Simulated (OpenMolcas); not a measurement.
**Co⁴⁺: multiconfigurational calculation**

- system: Co⁴⁺, among 6 point charges of −1 e at 1.84 Å, octahedron (Oh), whose field is part of the energies.
- method: state-averaged SS-CASPT2, IPEA shift 0.25, imaginary shift 0.1 hartree, closed shells 3s 3p correlated, active space 5 electrons in the shell 3d, basis ANO-RCC-VDZP, DKH2 scalar Hamiltonian, spin-orbit coupling by RASSI with atomic mean-field integrals (OpenMolcas)

Input file:
```
&GATEWAY
Coord
1

Co 0.0 0.0 0.0
Basis=ANO-RCC-VDZP
Group=XYZ
NoMove
AngMom=0.0 0.0 0.0
AMFI
XField
3 Angstrom 0
1.840000 0.000000 0.000000 -1.000000
0.000000 1.840000 0.000000 -1.000000
0.000000 0.000000 1.840000 -1.000000
&SEWARD
&RASSCF
FileOrb=start.orb
Symmetry=1
Spin=6
nActEl=5 0 0
Inactive=3 6
Ras2=5 0
CIRoot=1 1 1
SDav=1
CIMx=300
Iter=120 100
PrWF=0.3
OrbListing=Nothing
MaxOrb=0
>>> COPY $Project.JobIph JOB001
&RASSCF
FileOrb=start.orb
Symmetry=1
Spin=4
nActEl=5 0 0
Inactive=3 6
Ras2=5 0
CIRoot=24 24 1
SDav=24
CIMx=300
Iter=120 100
PrWF=0.3
OrbListing=Nothing
MaxOrb=0
>>> COPY $Project.JobIph JOB002
&RASSCF
FileOrb=start.orb
Symmetry=1
Spin=2
nActEl=5 0 0
Inactive=3 6
Ras2=5 0
CIRoot=75 75 1
SDav=75
CIMx=300
Iter=120 100
PrWF=0.3
OrbListing=Nothing
MaxOrb=0
>>> COPY $Project.JobIph JOB003
&RASSI
NrOfJobIphs=3 1 24 75
1
1 2 3 4 5 6 7 8 9 10 11 12 13 14 15 16 17 18 19 20 21 22 23 24
1 2 3 4 5 6 7 8 9 10 11 12 13 14 15 16 17 18 19 20 21 22 23 24 25 26 27
28 29 30 31 32 33 34 35 36 37 38 39 40 41 42 43 44 45 46 47 48 49 50 51
52 53 54 55 56 57 58 59 60 61 62 63 64 65 66 67 68 69 70 71 72 73 74 75
IphNames
JOB001
JOB002
JOB003
EJob
SpinOrbit
DIPRint=1.0
SOCoupling=1000.0
Subsets=2
Property=9
'ANGMOM' 1 'ANGMOM' 2 'ANGMOM' 3 'MLTPL  1' 1 'MLTPL  1' 2 'MLTPL  1' 3
'AMFI' 1 'AMFI' 2 'AMFI' 3
SOProperty=3
'ANGMOM' 1 'ANGMOM' 2 'ANGMOM' 3
>>> COPY JOB001 $Project.JobIph
&CASPT2
Multistate=1 1
Frozen=2 3
IPEA=0.25
Imaginary=0.1
MaxIter=60
WThr=0.0 0.3 0.05
PrWF=0.5
NoMix
>>> COPY JOB002 $Project.JobIph
&CASPT2
Multistate=24 1 2 3 4 5 6 7 8 9 10 11 12 13 14 15 16 17 18 19 20 21 22
23 24
NoMult
Frozen=2 3
IPEA=0.25
Imaginary=0.1
MaxIter=60
WThr=0.0 0.3 0.05
PrWF=0.5
NoMix
>>> COPY JOB003 $Project.JobIph
&CASPT2
Multistate=75 1 2 3 4 5 6 7 8 9 10 11 12 13 14 15 16 17 18 19 20 21 22
23 24 25 26 27 28 29 30 31 32 33 34 35 36 37 38 39 40 41 42 43 44 45 46
47 48 49 50 51 52 53 54 55 56 57 58 59 60 61 62 63 64 65 66 67 68 69 70
71 72 73 74 75
NoMult
Frozen=2 3
IPEA=0.25
Imaginary=0.1
MaxIter=60
WThr=0.0 0.3 0.05
PrWF=0.5
NoMix
```

The file start.orb holds starting orbitals from an earlier step. A driver script formed the levels outside the program, from RASSI's spin-orbit matrix and the CASPT2 energies (for multi-state variants, the effective Hamiltonian), averaged over the components of each term or state. The log and the time are those of the CASPT2 step.

Launched with:
```bash
OMP_NUM_THREADS=1 MOLCAS_MEM=1689 MOLCAS_PROJECT=a pymolcas a.inp > a.log  # once for each step of the input, in one work folder
```

Output (extracts):
```
--- CASPT2 ---
Orbital specifications:
      -----------------------

      Symmetry species                           1   2
                                                ag  au
      Frozen orbitals                            2   3
      Inactive orbitals                          1   3
      Active orbitals                            5   0
      Secondary orbitals                         7  13
      Deleted orbitals                           0   0
      Number of basis functions                 15  19
Type of calculation                        SS-CASPT2
      Fock operator                              state-specific
      IPEA shift                                 0.25
      Real shift                                 0.00
      Imaginary shift                            0.10
      The input orbitals will be transformed to quasi-canonical
Reference energy:       -1394.9374723592
      E2 (Non-variational):      -0.2481868518
      Shift correction:          -0.0000456828
      E2 (Variational):          -0.2482325345
      Total energy:           -1395.1857048938
      Residual norm:              0.0000004616
      Reference weight:           0.96901
      Contributions to the CASPT2 correlation energy
      Active & Virtual Only:         -0.0451391037
      One Inactive Excited:          -0.1310967939
      Two Inactive Excited:          -0.0719509541
::    CASPT2 Root  1     Total energy:  -1395.18570489
--- CASPT2 ---
Orbital specifications:
      -----------------------

      Symmetry species                           1   2
                                                ag  au
      Frozen orbitals                            2   3
      Inactive orbitals                          1   3
      Active orbitals                            5   0
      Secondary orbitals                         7  13
      Deleted orbitals                           0   0
      Number of basis functions                 15  19
Type of calculation                        SS-CASPT2
      Fock operator                              state-specific
      IPEA shift                                 0.25
      Real shift                                 0.00
      Imaginary shift                            0.10
      The input orbitals will be transformed to quasi-canonical
Reference energy:       -1394.7463348556
      E2 (Non-variational):      -0.2583937014
      Shift correction:          -0.0000515838
      E2 (Variational):          -0.2584452852
      Total energy:           -1395.0047801408
      Residual norm:              0.0000002107
      Reference weight:           0.96705
      Contributions to the CASPT2 correlation energy
      Active & Virtual Only:         -0.0479116940
      One Inactive Excited:          -0.1390262610
      Two Inactive Excited:          -0.0714557465
Reference energy:       -1394.7463348556
      E2 (Non-variational):      -0.2583355498
      Shift correction:          -0.0000515097
      E2 (Variational):          -0.2583870595
      Total energy:           -1395.0047219151
      Residual norm:              0.0000002068
      Reference weight:           0.96707
      Contributions to the CASPT2 correlation energy
      Active & Virtual Only:         -0.0479151001
      One Inactive Excited:          -0.1389740796
      Two Inactive Excited:          -0.0714463702
::    CASPT2 Root  1     Total energy:  -1395.00478014
::    CASPT2 Root  2     Total energy:  -1395.00472192
::    CASPT2 Root  3     Total energy:  -1395.00496135
::    CASPT2 Root  4     Total energy:  -1395.00368742
::    CASPT2 Root  5     Total energy:  -1395.00363392
::    CASPT2 Root  6     Total energy:  -1395.00362033
::    CASPT2 Root  7     Total energy:  -1395.00314254
::    CASPT2 Root  8     Total energy:  -1395.00308761
::    CASPT2 Root  9     Total energy:  -1395.00257597
::    CASPT2 Root 10     Total energy:  -1394.98326055
::    CASPT2 Root 11     Total energy:  -1394.98341618
::    CASPT2 Root 12     Total energy:  -1394.98327319
::    CASPT2 Root 13     Total energy:  -1394.96792123
::    CASPT2 Root 14     Total energy:  -1394.96792713
::    CASPT2 Root 15     Total energy:  -1394.96795092
::    CASPT2 Root 16     Total energy:  -1394.96712045
::    CASPT2 Root 17     Total energy:  -1394.96712486
::    CASPT2 Root 18     Total energy:  -1394.88918908
::    CASPT2 Root 19     Total energy:  -1394.88902162
::    CASPT2 Root 20     Total energy:  -1394.88945303
::    CASPT2 Root 21     Total energy:  -1394.88707765
::    CASPT2 Root 22     Total energy:  -1394.88701381
::    CASPT2 Root 23     Total energy:  -1394.88714795
::    CASPT2 Root 24     Total energy:  -1394.88703304
--- CASPT2 ---
Orbital specifications:
      -----------------------

      Symmetry species                           1   2
                                                ag  au
      Frozen orbitals                            2   3
      Inactive orbitals                          1   3
      Active orbitals                            5   0
      Secondary orbitals                         7  13
      Deleted orbitals                           0   0
      Number of basis functions                 15  19
Type of calculation                        SS-CASPT2
      Fock operator                              state-specific
      IPEA shift                                 0.25
      Real shift                                 0.00
      Imaginary shift                            0.10
      The input orbitals will be transformed to quasi-canonical
Reference energy:       -1394.6647533098
      E2 (Non-variational):      -0.2558158954
      Shift correction:          -0.0000499723
      E2 (Variational):          -0.2558658677
      Total energy:           -1394.9206191775
      Residual norm:              0.0000001057
      Reference weight:           0.96768
      Contributions to the CASPT2 correlation energy
      Active & Virtual Only:         -0.0448942383
      One Inactive Excited:          -0.1474566886
      Two Inactive Excited:          -0.0634649684
Reference energy:       -1394.6647533098
      E2 (Non-variational):      -0.2557719412
      Shift correction:          -0.0000499405
      E2 (Variational):          -0.2558218817
      Total energy:           -1394.9205751915
      Residual norm:              0.0000001055
      Reference weight:           0.96769
      Contributions to the CASPT2 correlation energy
      Active & Virtual Only:         -0.0448884495
      One Inactive Excited:          -0.1474284224
      Two Inactive Excited:          -0.0634550693
::    CASPT2 Root  1     Total energy:  -1394.92061918
::    CASPT2 Root  2     Total energy:  -1394.92057519
::    CASPT2 Root  3     Total energy:  -1394.92056383
::    CASPT2 Root  4     Total energy:  -1394.92041719
::    CASPT2 Root  5     Total energy:  -1394.91992554
::    CASPT2 Root  6     Total energy:  -1394.91993998
::    CASPT2 Root  7     Total energy:  -1394.91993817
::    CASPT2 Root  8     Total energy:  -1394.92026286
::    CASPT2 Root  9     Total energy:  -1394.92074201
::    CASPT2 Root 10     Total energy:  -1394.92039835
::    CASPT2 Root 11     Total energy:  -1394.91950078
::    CASPT2 Root 12     Total energy:  -1394.91943006
::    CASPT2 Root 13     Total energy:  -1394.91864585
::    CASPT2 Root 14     Total energy:  -1394.90521304
::    CASPT2 Root 15     Total energy:  -1394.90523644
::    CASPT2 Root 16     Total energy:  -1394.90554382
::    CASPT2 Root 17     Total energy:  -1394.90414766
::    CASPT2 Root 18     Total energy:  -1394.90422211
::    CASPT2 Root 19     Total energy:  -1394.89627101
::    CASPT2 Root 20     Total energy:  -1394.89611242
::    CASPT2 Root 21     Total energy:  -1394.89624249
::    CASPT2 Root 22     Total energy:  -1394.89444396
::    CASPT2 Root 23     Total energy:  -1394.89113082
::    CASPT2 Root 24     Total energy:  -1394.89115060
::    CASPT2 Root 25     Total energy:  -1394.89115894
::    CASPT2 Root 26     Total energy:  -1394.86855528
::    CASPT2 Root 27     Total energy:  -1394.86858673
::    CASPT2 Root 28     Total energy:  -1394.86855097
::    CASPT2 Root 29     Total energy:  -1394.86760898
::    CASPT2 Root 30     Total energy:  -1394.86762026
```

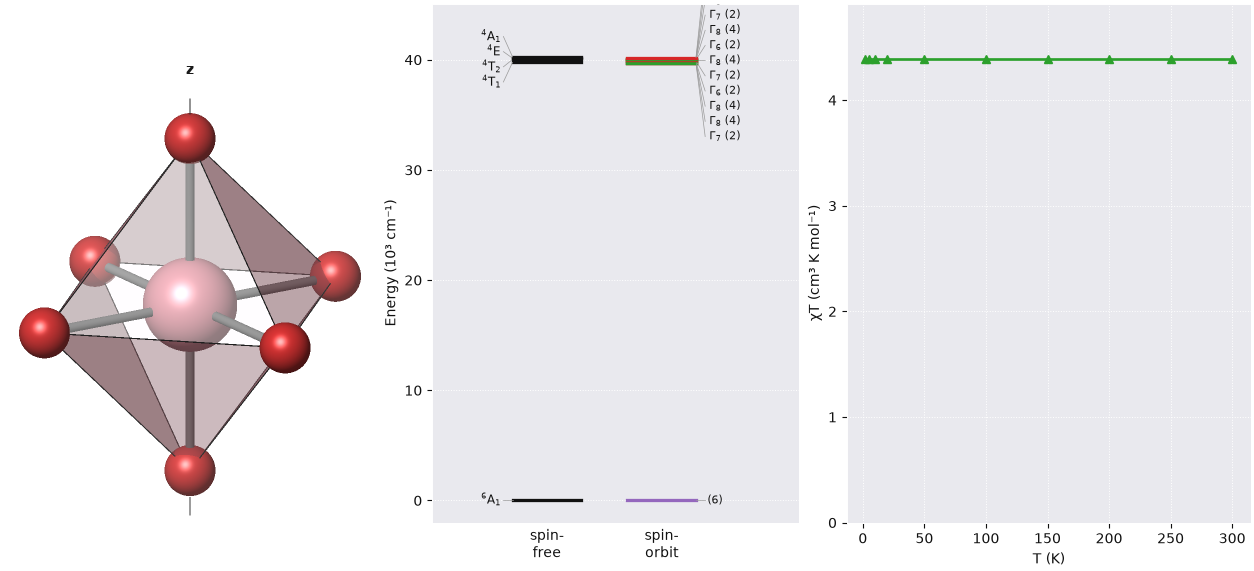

Figure 1. Co⁴⁺ (3d⁵) among 6 point charges of −1 e at 1.84 Å, arranged as: octahedron (Oh), with its levels and susceptibility. Labels give the representation in O, Td, D4 or D3 as the site allows (double group for half-integer spin) where it could be assigned and, in brackets, the degeneracy; spin-free states, where drawn, share the zero of the spin-orbit levels. Powder susceptibility by Van Vleck's formula. The ground level is 6-fold degenerate, 100 % from states of spin multiplicity 6. The next level lies at 39,700 cm⁻¹ (Γ₇). The lowest spin-free state is ⁶A₁, from the free-ion S term. χT is 4.38 cm³ K mol⁻¹ at 2 K and 4.38 at 300 K, an effective moment of 5.92 μB.

Results in brief:

- outcome: converged
- energy of the lowest spin-free term: −1395.18570 hartree
- energy of the lowest spin-orbit level: −1395.18596 hartree
- CASPT2 correlation energy: −0.2482 hartree
- largest spread among components of a term: 105.2 cm⁻¹
- lowest reference weight: 0.959
- hardware: 1 thread of Intel Xeon (Granite Rapids), 192 GiB of memory available, shared host
- wall time: 3.4 s

Remarks:

The components of ²T2, which symmetry makes degenerate, are split by 105 cm⁻¹ in CASPT2, and those of 7 more by over 50 cm⁻¹. This is an artefact; the levels of such states rest on averages and are uncertain by about as much. To bear in mind: point charges lack covalency, field too small at true ligand charges; small active space favours high spin, ground spin may be wrong.
